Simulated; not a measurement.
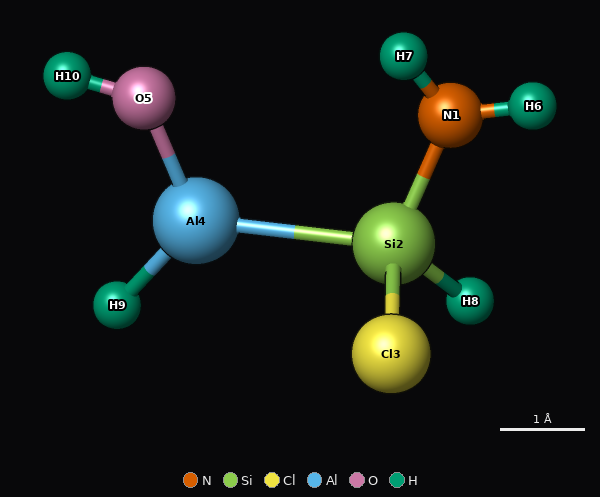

The structure (ball-and-stick view, seen at a tilt; atoms are numbered from 1 in the order of the input). Sticks mark near contacts.

# Single-point calculation, with input and output: AlSiNH5ClO

- system: AlSiNH5ClO, SMILES N[SiH](Cl)[AlH][OH]
- method: RKS wB97X-V/def2-TZVPD

The geometry comes from this level: PBE0-D4/def2-TZVP. Figures and captions count atoms from 1; the log counts them from 0 in places.

### Input file
```yaml
crystal:
  periodic: [false, false, false]
  atoms:
    - {symbol: N, position_ang: [-0.418273, -1.531727, -0.931163]}
    - {symbol: Si, position_ang: [0.072865, -0.968741, 0.603679]}
    - {symbol: Cl, position_ang: [2.087451, -1.360987, 1.070464]}
    - {symbol: Al, position_ang: [-0.083032, 1.469440, 0.649642]}
    - {symbol: O, position_ang: [-0.039048, 2.123013, -0.919187]}
    - {symbol: H, position_ang: [-0.478426, -2.516102, -1.139245]}
    - {symbol: H, position_ang: [-0.202021, -0.990304, -1.753074]}
    - {symbol: H, position_ang: [-0.666845, -1.761694, 1.618546]}
    - {symbol: H, position_ang: [-0.157500, 2.426224, 1.913759]}
    - {symbol: H, position_ang: [-0.032071, 3.059777, -1.110519]}
basis:
  gaussian: {orbitals: def2-TZVPD}
hamiltonian: {xc: {name: wB97X-V}}
output: {forces: true}
```

Run on 4 threads of Intel Xeon @ 2.80GHz, 23 GiB of memory available, shared host.

Command:
```bash
dft run in.yaml --threads 4 --pin off --events-out ev --progress --plain --max-ram 10444MiB
```

### Log
```
Functional definition: wB97X-V
  name "wB97X-V"
  cite "Mardirossian & Head-Gordon, Phys. Chem. Chem. Phys. 16, 9904 (2014) doi:10.1039/C3CP54374A"
  cite "Becke, J. Chem. Phys. 107, 8554 (1997) doi:10.1063/1.475007"
  cite "Vydrov & Van Voorhis, J. Chem. Phys. 133, 244103 (2010) doi:10.1063/1.3521275"
  parameter omega = 0.3/bohr
  parameter cx = 0.167
  parameter cx1 = 0.603
  parameter cx2 = 1.194
  parameter css0 = 0.556
  parameter css1 = -0.257
  parameter cos0 = 1.219
  parameter cos1 = -1.850
  parameter b = 6.0
  parameter c = 0.01
  exchange = spin_sum(e_x_unif_sr(omega)*poly(b97_u_x, 1 - cx, cx1, cx2)) + cx*exact_x_sr(omega) + exact_x_lr(omega)
  correlation = spin_sum(e_c_pw_same_spin*poly(b97_u_same, css0, css1))
      + integral(e_c_pw_opposite_spin*poly(b97_u_opposite, cos0, cos1)) + vv10(b, c)
1464 factors; their error is unknown
474 factors; integrals over basis functions are off by at most 4.0e-5 eV
mean field evaluation 1: about -30607.8516 eV, gradient 7.0e1 eV
mean field evaluation 2: about -30605.0170 eV, gradient 8.1e1 eV
mean field evaluation 4: about -30616.4895 eV, gradient 3.6e0 eV
mean field evaluation 8: about -30616.5229 eV, gradient 4.4e-2 eV
mean field evaluation 16: about -30616.5517 eV, gradient 8.4e-5 eV
mean field -30616.55166100 eV, -1125.1375208975 hartree, gradient 8.4e-5 eV, S^2 0.000000; 0 other end points of the search recorded, 0 dependent functions left out
the calculation of the forces begins
reference -30616.55165760 eV, -1125.1375207728 hartree; 32, 32 occupied and 222, 222 virtual orbitals, 1464 factors
Total energy: -30616.55165760 eV, -1125.1375207728 hartree
Atom 0 at    -0.418273    -1.531727    -0.931163 Å, force     0.013095    -0.023695    -0.009874 eV/Å
Atom 1 at     0.072865    -0.968741     0.603679 Å, force    -0.037692     0.046614     0.170087 eV/Å
Atom 2 at     2.087451    -1.360987     1.070464 Å, force     0.010017    -0.022702    -0.014586 eV/Å
Atom 3 at    -0.083032     1.469440     0.649642 Å, force    -0.000747    -0.029421     0.156555 eV/Å
Atom 4 at    -0.039048     2.123013    -0.919187 Å, force     0.000346    -0.027091    -0.055727 eV/Å
Atom 5 at    -0.478426    -2.516102    -1.139245 Å, force    -0.014296    -0.068443    -0.029673 eV/Å
Atom 6 at    -0.202021    -0.990304    -1.753074 Å, force     0.002047     0.035392    -0.086169 eV/Å
Atom 7 at    -0.666845    -1.761694     1.618546 Å, force     0.028303     0.020278    -0.028631 eV/Å
Atom 8 at    -0.157500     2.426224     1.913759 Å, force    -0.000112    -0.032264    -0.040773 eV/Å
Atom 9 at    -0.032071     3.059777    -1.110519 Å, force    -0.000962     0.101331    -0.061209 eV/Å
Dipole moment:    -0.317345     0.243516    -0.230093 e Å
```

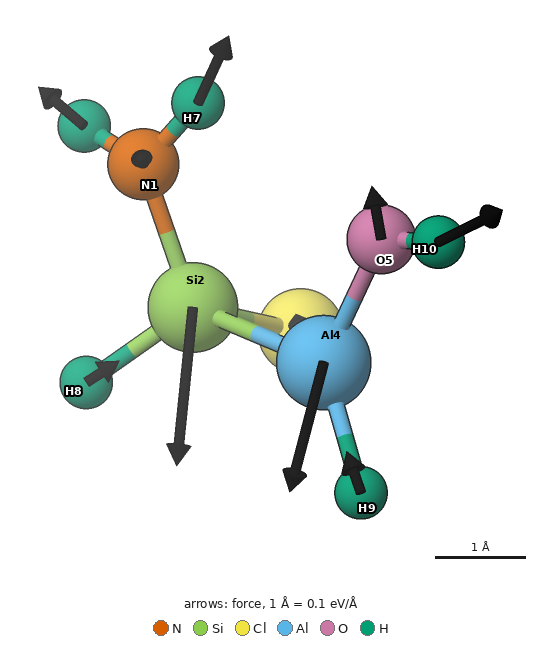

Forces on the atoms as black arrows (ball-and-stick view, seen at an oblique angle; atoms are numbered from 1 in the order of the input). The largest act on Si2 (0.18 eV/Å); Al4 (0.16 eV/Å); H10 (0.12 eV/Å); H7 (0.09 eV/Å), among others. The geometry is not a stationary point of this energy.

### Results in brief

- outcome: converged
- total energy: −30616.5517 eV
- SCF solution under orbital rotations: stable
- largest force (length of the vector): 0.180 eV/Å
- dipole moment: 2.22 D
- wall time: 12 s (CPU time 43 s)
- peak memory: 1.1 GiB
